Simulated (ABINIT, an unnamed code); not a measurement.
# KBr (Fm-3m): the gap against temperature, part 3 of 5

Aim: how phonons shift the band gap of KBr (Fm-3m), at zero temperature and above.

ABINIT 10.8.3; DFT LDA, scalar-relativistic, plane waves, PseudoDojo norm-conserving pseudopotentials.

So far, highest frequency (cm⁻¹): step 7 (interpolated phonon bands) 172. The relaxed cell has a = 6.370 Å (conventional setting).

### Step 9. Zone-centre analysis

anaddb reads the merged derivatives, imposes the acoustic sum rule and charge neutrality, and adds the LO-TO term along chosen directions.

File anaddb.abi:

```
ddb_filepath "gamma_DDB"
output_file "anaddb.abo"
outdata_prefix "anaddb"
asr 1
chneut 1
enunit 2
eivec 1
nph1l 1
qph1l 0.0 0.0 0.0 1.0
dieflag 1
nph2l 3
qph2l 
    1.0 0.0 0.0 0.0
    0.0 0.0 1.0 0.0
    1.0 1.0 1.0 0.0
```

File mrgddb.in:

```
gamma_DDB
merged
2
dfpt_gammao_DS2_DDB
gso_DDB
```

On the command line:

```bash
mrgddb < mrgddb.in > mrgddb.log
OMP_NUM_THREADS=1 anaddb anaddb.abi > anaddb.log
```

Numbers of over 12 decimals in the logs are rounded to 6 here.

anaddb.abo, the main output file:

```text
[banners, grids, parts of the stress and lines that vanish by symmetry left out]
-outvars_anaddb: echo values of input variables ----------------------

 Flags :
[...]
Dielectric Tensor and Effective Charges
[...]
Effective charge tensors after
[...]
Phonon wavevector (reduced coordinates) :  0.00000  0.00000  0.00000
 Phonon energies in Hartree :
[...]
Phonon energies in meV     :
-  0.000000E+00  0.000000E+00  0.000000E+00  1.612127E+01  1.612127E+01
-  1.612127E+01
 Phonon frequencies in cm-1    :
-  0.000000E+00  0.000000E+00  0.000000E+00  1.300268E+02  1.300268E+02
-  1.300268E+02
 Phonon frequencies in Thz     :
-  0.000000E+00  0.000000E+00  0.000000E+00  3.898105E+00  3.898105E+00
-  3.898105E+00
 Phonon energies in Kelvin  :
-  0.000000E+00  0.000000E+00  0.000000E+00  1.870795E+02  1.870795E+02
-  1.870795E+02
[...]
-  1  0.00000000E+00  0.00000000E+00 -2.14704943E-03
-     0.00000000E+00  0.00000000E+00  0.00000000E+00
-  2  0.00000000E+00  0.00000000E+00 -2.14705111E-03
-     0.00000000E+00  0.00000000E+00  0.00000000E+00
[...]
-  1  0.00000000E+00  2.14704943E-03  0.00000000E+00
-     0.00000000E+00  0.00000000E+00  0.00000000E+00
-  2  0.00000000E+00  2.14705111E-03  0.00000000E+00
-     0.00000000E+00  0.00000000E+00  0.00000000E+00
[...]
-  1  2.14704943E-03  0.00000000E+00  0.00000000E+00
-     0.00000000E+00  0.00000000E+00  0.00000000E+00
-  2  2.14705111E-03  0.00000000E+00  0.00000000E+00
-     0.00000000E+00  0.00000000E+00  0.00000000E+00
[...]
-  1  0.00000000E+00  0.00000000E+00  3.06935913E-03
-     0.00000000E+00  0.00000000E+00  0.00000000E+00
-  2  0.00000000E+00  0.00000000E+00 -1.50188514E-03
-     0.00000000E+00  0.00000000E+00  0.00000000E+00
[...]
-  1  0.00000000E+00  3.06935913E-03  0.00000000E+00
-     0.00000000E+00  0.00000000E+00  0.00000000E+00
-  2  0.00000000E+00 -1.50188514E-03  0.00000000E+00
-     0.00000000E+00  0.00000000E+00  0.00000000E+00
[...]
-  1  3.06935913E-03  0.00000000E+00  0.00000000E+00
-     0.00000000E+00  0.00000000E+00  0.00000000E+00
-  2 -1.50188514E-03  0.00000000E+00  0.00000000E+00
-     0.00000000E+00  0.00000000E+00  0.00000000E+00
[...]
-     1          0.000000    -0.000000     0.000001     0.000001
-     2         -0.000000    -0.000001    -0.000000     0.000001
-     3         -0.000001     0.000000    -0.000000     0.000001
-     4          0.000007     0.000014     1.474496     1.474496
-     5          0.000041     1.474496    -0.000014     1.474496
-     6          1.474496    -0.000041    -0.000007     1.474496
[...]
-   1     Real    0.0000E+00  0.0000E+00  0.0000E+00  0.0000E+00  0.0000E+00  0.0000E+00  0.0000E+00
[...]
-   2     Real    0.0000E+00  0.0000E+00  0.0000E+00  0.0000E+00  0.0000E+00  0.0000E+00  0.0000E+00
[...]
-   3     Real    0.0000E+00  0.0000E+00  0.0000E+00  0.0000E+00  0.0000E+00  0.0000E+00  0.0000E+00
[...]
-   4     Real    0.0000E+00  0.0000E+00  2.5387E-05  0.0000E+00  1.2241E-10  2.4694E-10  2.5387E-05
[...]
-   5     Real    1.9239E-14  2.5387E-05  0.0000E+00  6.9887E-10  0.0000E+00 -2.4695E-10  2.5387E-05
[...]
-   6     Real    2.5387E-05  1.9239E-14  0.0000E+00 -6.9887E-10 -1.2240E-10  0.0000E+00  2.5387E-05
[...]
Phonon at Gamma, with non-analyticity in the
[...]
Phonon energies in Hartree :
[...]
Phonon energies in meV     :
-  0.000000E+00  0.000000E+00  0.000000E+00  1.612127E+01  1.612127E+01
-  2.135532E+01
 Phonon frequencies in cm-1    :
-  0.000000E+00  0.000000E+00  0.000000E+00  1.300268E+02  1.300268E+02
-  1.722423E+02
 Phonon frequencies in Thz     :
-  0.000000E+00  0.000000E+00  0.000000E+00  3.898105E+00  3.898105E+00
-  5.163693E+00
 Phonon energies in Kelvin  :
-  0.000000E+00  0.000000E+00  0.000000E+00  1.870795E+02  1.870795E+02
-  2.478182E+02
[...]
-  1  0.00000000E+00  0.00000000E+00 -2.14704943E-03
-     0.00000000E+00  0.00000000E+00  0.00000000E+00
-  2  0.00000000E+00  0.00000000E+00 -2.14705111E-03
-     0.00000000E+00  0.00000000E+00  0.00000000E+00
[...]
Phonon at Gamma, with non-analyticity in the
[...]
Phonon energies in Hartree :
[...]
Phonon energies in meV     :
-  0.000000E+00  0.000000E+00  0.000000E+00  1.612127E+01  1.612127E+01
-  2.135532E+01
 Phonon frequencies in cm-1    :
-  0.000000E+00  0.000000E+00  0.000000E+00  1.300268E+02  1.300268E+02
-  1.722423E+02
 Phonon frequencies in Thz     :
-  0.000000E+00  0.000000E+00  0.000000E+00  3.898105E+00  3.898105E+00
-  5.163693E+00
 Phonon energies in Kelvin  :
-  0.000000E+00  0.000000E+00  0.000000E+00  1.870795E+02  1.870795E+02
-  2.478182E+02
[...]
Phonon at Gamma, with non-analyticity in the
[...]
Phonon energies in Hartree :
[...]
Phonon energies in meV     :
-  0.000000E+00  0.000000E+00  0.000000E+00  1.612127E+01  1.612127E+01
-  2.135532E+01
 Phonon frequencies in cm-1    :
-  0.000000E+00  0.000000E+00  0.000000E+00  1.300268E+02  1.300268E+02
-  1.722423E+02
 Phonon frequencies in Thz     :
-  0.000000E+00  0.000000E+00  0.000000E+00  3.898105E+00  3.898105E+00
-  5.163693E+00
 Phonon energies in Kelvin  :
-  0.000000E+00  0.000000E+00  0.000000E+00  1.870795E+02  1.870795E+02
-  2.478182E+02
[...]
-  1  2.69657260E-06 -2.14703257E-03 -8.11343664E-06
-     0.00000000E+00  0.00000000E+00  0.00000000E+00
-  2  2.69681719E-06 -2.14703401E-03 -8.11320055E-06
-     0.00000000E+00  0.00000000E+00  0.00000000E+00
[...]
-  1  2.14704696E-03  2.68930401E-06  2.01460321E-06
-     0.00000000E+00  0.00000000E+00  0.00000000E+00
-  2  2.14704840E-03  2.68906373E-06  2.01436240E-06
-     0.00000000E+00  0.00000000E+00  0.00000000E+00
[...]
-  1  3.38999737E-04  1.98091687E-03 -2.31991660E-03
-     0.00000000E+00  0.00000000E+00  0.00000000E+00
-  2 -1.65877841E-04 -9.69293415E-04  1.13517126E-03
-     0.00000000E+00  0.00000000E+00  0.00000000E+00
[...]
-  1  2.48308736E-03 -1.53512606E-03 -9.47961296E-04
-     0.00000000E+00  0.00000000E+00  0.00000000E+00
-  2 -1.21501324E-03  7.51161046E-04  4.63852198E-04
-     0.00000000E+00  0.00000000E+00  0.00000000E+00
[...]
Direction                     Dielectric constant
[...]
0.00000   0.00000   1.00000      4.84566461
   1.00000   1.00000   1.00000      4.84566461
-
```

Numbers from this step:

```
mean static dielectric constant      : 4.846
highest mode moved by the LO-TO term : 172.2 cm⁻¹
```

No LO-TO term; unit eigenvectors of the mass-weighted matrix, from anaddb's displacements. Modes at Γ, with each element's share of the kinetic energy:

```
mode  frequency (cm⁻¹)  symmetry  K %  Br %
   1               0.0  acoustic   33    67
   2               0.0  acoustic   33    67
   3               0.0  acoustic   33    67
   4             130.0       T1u   67    33
   5             130.0       T1u   67    33
   6             130.0       T1u   67    33
```

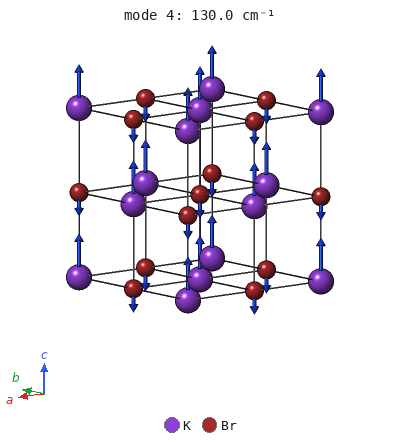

Displacement patterns of mode 4 at Γ; arrows are exaggerated. Some periodic images of atoms are drawn too.

Trace of the oscillator strength, degenerate modes summed. Infrared lines, with heights relative to the strongest:

```csv
position (cm⁻¹),lines merged,"IR intensity, relative"
130,3,100
```

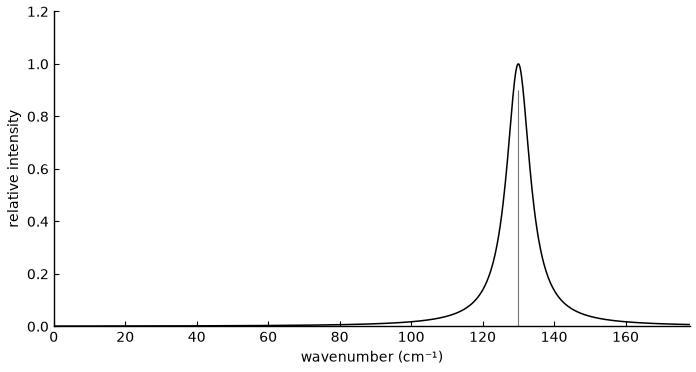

The infrared spectrum, broadened with Lorentzians of width 8 cm⁻¹; bars mark the lines.

Static dielectric tensor (ions relaxed, fixed cell):

```
4.85 0.00 0.00
0.00 4.85 0.00
0.00 0.00 4.85
```

### Step 10. Levels on a dense mesh

The self-energy needs states at k+q for every q of the fine mesh, and a few empty bands; the higher ones come from a Sternheimer equation.

File nscf.abi:

```
# bands on a dense mesh
iscf -2
getden_filepath "gso_DEN"
tolwfr 1.0d-16
nbdbuf 2
prtwf 1

# basis, mesh and filling
ecut 32.0
ngkpt 12 12 12
nshiftk 1
shiftk 0.0 0.0 0.0
istwfk *1
occopt 1
nband 16
nstep 100
diemac 9.0
prtebands 0
prtgsr 0
useylm 1

# cell and atoms
acell 3*1.0 Angstrom
rprim 
    -3.185056728 0.0 3.185056728
    0.0 3.185056728 3.185056728
    -3.185056728 3.185056728 0.0
ntypat 2
znucl 19 35
natom 2
typat 1 2
xred 
    0.0 0.0 0.0
    0.5 0.5 0.5
pp_dirpath "./pseudo"
pseudos "K.upf, Br.upf"
```

On the command line:

```bash
OMP_NUM_THREADS=1 mpirun -n 4 abinit nscf.abi > nscf.log
```

nscf.abo, the main output file:

```text
[banners, grids, parts of the stress and lines that vanish by symmetry left out]
- input  file    -> nscf.abi
- output file    -> nscf.abo
- root for input  files -> nscfi
[...]
Symmetries : space group Fm -3 m (#225); Bravais cF (face-center cubic)
[...]
mpw =        3812          nfft =       91125          nkpt =          72
[...]
== DATASET  1 ==================================================================
[...]
cutoff_energies: {ecut:  32.0, pawecutdg:  -1.0, }
[...]
-outvars: echo values of variables after computation
            acell      1.8897261259E+00  1.8897261259E+00  1.8897261259E+00 Bohr
================================================================================
```

[end of part 3 of 5]

[Host names and launcher messages were left out of these logs when they were recorded.]

[Logs are printed without paths, hosts, clocks, repeated set-up lines and the standing remarks that a program may print on its own settings, such as how far it seeks lower states.]

[Hosts, paths, dates, database ids (printed as entryN), source tags and the programs' standing remarks are cut or masked in the printed files.]
